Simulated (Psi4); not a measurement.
**CHCl2F (dichlorofluoromethane): HF/3-21G**

Aim: the vertical singlet–triplet gap of CHCl2F (dichlorofluoromethane) at HF/3-21G, from 2 runs. 

The results are computed with Psi4 1.11.

2 further runs of the same task are left out: 2 set aside as unsound or not needed.

**Measured values to compare with.**

From NIST CCCBDB, for the gas: dipole moment 1.29 D.

The runs below are set against these values where they give the same quantity.

**1. The system as given**

CHCl2F has 5 atoms, charge 0, and is taken as a singlet. As SMILES, `FC(Cl)Cl`. The shape is that of a PBE0-D4/def2-TZVP optimisation.

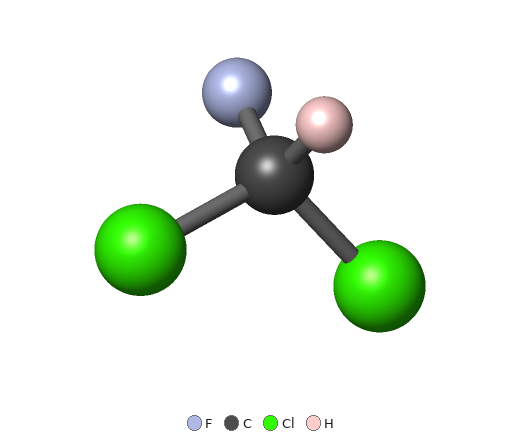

The structure, seen from a chosen angle (fluorine light blue, carbon dark grey, chlorine green, hydrogen pink).

**2. A single-point energy at HF/3-21G**

The input, input.inp:

```
memory 1600 MB

molecule geom {
  0 1
  F     -0.590600     0.132500     1.230400
  C      0.006400     0.099400     0.030700
  Cl     1.459900    -0.886800     0.126900
  Cl    -1.120400    -0.525200    -1.167100
  H      0.294600     1.106400    -0.262500
  units angstrom
  symmetry c1
  no_reorient
  no_com
}

set basis 3-21G
set puream true
set e_convergence 1e-09
set d_convergence 1e-08
set scf_type pk

energy_value, wavefunction = energy("hf", return_wfn=True)
oeprop(wavefunction, "DIPOLE", "LOWDIN_CHARGES", "MULLIKEN_CHARGES", title="HF")
```

Launch:

```bash
$ psi4 -i input.inp -o input.out -n 1
```

input.out, shortened:

```text
[...]
  Running in c1 symmetry.
[...]
  Nuclear repulsion =  211.954260524294256
[...]
  Multiplicity = 1
[...]
  Nalpha       = 25
  Nbeta        = 25
[...]
    Number of basis functions: 46
[...]
   @RHF iter   1: -1051.58323059258214   -9.52239e-02   8.90584e-03 DIIS/ADIIS
[...]
   @RHF iter  11: -1051.68497679236566    6.82121e-13   2.26211e-09 DIIS
[...]
    Orbital Energies [Eh]
    ---------------------
    Doubly Occupied:
       1A   -104.135894     2A   -104.135641     3A    -26.215013
       4A    -11.419361     5A    -10.534889     6A    -10.534026
       7A     -7.998349     8A     -7.998279     9A     -7.993288
      10A     -7.993195    11A     -7.993131    12A     -7.993077
      13A     -1.668141    14A     -1.230696    15A     -1.136209
      16A     -0.919553    17A     -0.782577    18A     -0.736027
      19A     -0.721076    20A     -0.603190    21A     -0.564900
      22A     -0.512406    23A     -0.491457    24A     -0.482981
      25A     -0.469733
[...]
  @RHF Final Energy: -1051.68497679236566
   => Energetics <=
    Nuclear Repulsion Energy =            211.9542605242942557
    One-Electron Energy =               -1876.7522959522705150
    Two-Electron Energy =                 613.1130586356106278
    Total Energy =                      -1051.6849767923654326
[...]
 Multipole Moments:
 ------------------------------------------------------------------------------------
     Multipole            Electronic (a.u.)      Nuclear  (a.u.)        Total (a.u.)
 ------------------------------------------------------------------------------------
 L = 1.  Multiply by 2.5417464519 to convert [e a0] to [Debye]
 Dipole X            :         -1.2623359            1.4911829            0.2288470
 Dipole Y            :         40.5270412          -39.8896619            0.6373793
 Dipole Z            :         12.3604527          -12.6386773           -0.2782246
 Magnitude           :                                                    0.7321422
[...]
  Mulliken Charges: (a.u.)
   Center  Symbol    Alpha    Beta     Spin     Total
       1     F     4.67368  4.67368  0.00000 -0.34735
       2     C     3.11027  3.11027  0.00000 -0.22054
       3    CL     8.43867  8.43867  0.00000  0.12267
       4    CL     8.43867  8.43867  0.00000  0.12267
       5     H     0.33872  0.33872  0.00000  0.32256
   Total alpha = 25.00000, Total beta = 25.00000, Total charge =  0.00000
  Lowdin Charges: (a.u.)
   Center  Symbol    Alpha    Beta     Spin     Total
       1     F     4.58786  4.58786  0.00000 -0.17573
[...]
```

It took 1 s on 1 thread of AMD EPYC 9R45 (Zen 5), shared host; peak memory 0.18 GiB.

**3. The triplet: energy and forces at UHF/3-21G**

The input, chcl2f_ase.py:

```python
import numpy as np
from ase.calculators.psi4 import Psi4
from ase import Atoms

a = Atoms(['F', 'C', 'Cl', 'Cl', 'H'], positions=[
    [-0.590600, 0.132500, 1.230400],
    [0.006400, 0.099400, 0.030700],
    [1.459900, -0.886800, 0.126900],
    [-1.120400, -0.525200, -1.167100],
    [0.294600, 1.106400, -0.262500],
])
calc = Psi4(atoms=a, method='hf', basis='3-21G', memory='1600MB', num_threads=1, charge=0, multiplicity=3, label='calc', reference='uhf')
calc.psi4.set_options({'puream': True, 'e_convergence': 1e-09, 'd_convergence': 1e-08, 'scf_type': 'pk', 'maxiter': 200})
a.calc = calc

forces = a.get_forces()
print(f'energy: {a.get_potential_energy():.6f} eV')
print('forces / eV A^-1')
print(np.round(forces, 5))
```

Launch:

```bash
$ python chcl2f_ase.py
```

calc.dat, shortened:

```text
[...]
  Running in c1 symmetry.
[...]
  Nuclear repulsion =  211.954260524294256
[...]
  Multiplicity = 3
[...]
  Nalpha       = 26
  Nbeta        = 24
[...]
    Number of basis functions: 46
[...]
   @UHF iter   1: -1051.31463652703314    1.73370e-01   7.05239e-03 ADIIS/DIIS
[...]
   @UHF iter  22: -1051.39208340666141   -2.27374e-13   5.96755e-09 DIIS
[...]
   @S^2 Observed:                2.032975725E+00
[...]
  @UHF Final Energy: -1051.39208340666141
   => Energetics <=
    Nuclear Repulsion Energy =            211.9542605242942557
    One-Electron Energy =               -1876.7037464794657353
    Two-Electron Energy =                 613.3574025485099810
    Total Energy =                      -1051.3920834066614134
  UHF NO Occupations:
  HONO-2 :   24  A 1.9866913
  HONO-1 :   25  A 1.0000000
[...]
 Multipole Moments:
 ------------------------------------------------------------------------------------
     Multipole            Electronic (a.u.)      Nuclear  (a.u.)        Total (a.u.)
 ------------------------------------------------------------------------------------
 L = 1.  Multiply by 2.5417464519 to convert [e a0] to [Debye]
 Dipole X            :         -0.3237487            0.5410048            0.2172561
 Dipole Y            :         -0.7941642            1.4021284            0.6079641
 Dipole Z            :          0.4237501           -0.6868901           -0.2631400
 Magnitude           :                                                    0.6971824
[...]
  -Total Gradient:
     Atom            X                  Y                   Z
    ------   -----------------  -----------------  -----------------
       1        0.011685519573    -0.005514344509    -0.024841490385
       2        0.027226594291    -0.083975569994    -0.077768398911
       3       -0.158801070189     0.069928905887    -0.027544383594
       4        0.128210891033     0.029707012388     0.116391244151
       5       -0.008321934713    -0.010146003768     0.013763028751
[...]
```

On the terminal:

```text
energy: -28609.835845 eV
forces / eV A^-1
[[-0.60089  0.28356  1.2774 ]
 [-1.40005  4.3182   3.99901]
 [ 8.16588 -3.59589  1.41639]
 [-6.59287 -1.5276  -5.98508]
 [ 0.42793  0.52173 -0.70772]]
```

Wall time 1.4 s (1 thread of AMD EPYC 9R45 (Zen 5), shared host); peak memory 0.2 GiB.

**4. What came out**

Level: HF/3-21G.

| quantity | value |
| --- | --- |
| singlet: total energy | -1051.68498 Eh |
| singlet: dipole moment | 1.86 D |
| singlet: HOMO energy | -12.78 eV |
| singlet: LUMO energy | 3.77 eV |
| singlet: HOMO–LUMO gap | 16.55 eV |
| triplet: total energy | -1051.39208 Eh |
| triplet: dipole moment | 1.77 D |
| triplet: HOMO energy (highest over α and β) | -5.67 eV |
| triplet: LUMO energy (lowest over α and β) | -4.56 eV |
| triplet: ⟨S²⟩ | 2.033 |
| triplet: largest force on an atom | 9.034 eV/Å |
| vertical energy of the triplet above the singlet | 7.970 eV |

At this shape the triplet lies 7.97 eV (769 kJ/mol) above the singlet. At HF/3-21G: The measured dipole moment is 1.29 D (NIST CCCBDB); the computed value is 0.57 D (44 %) too high.
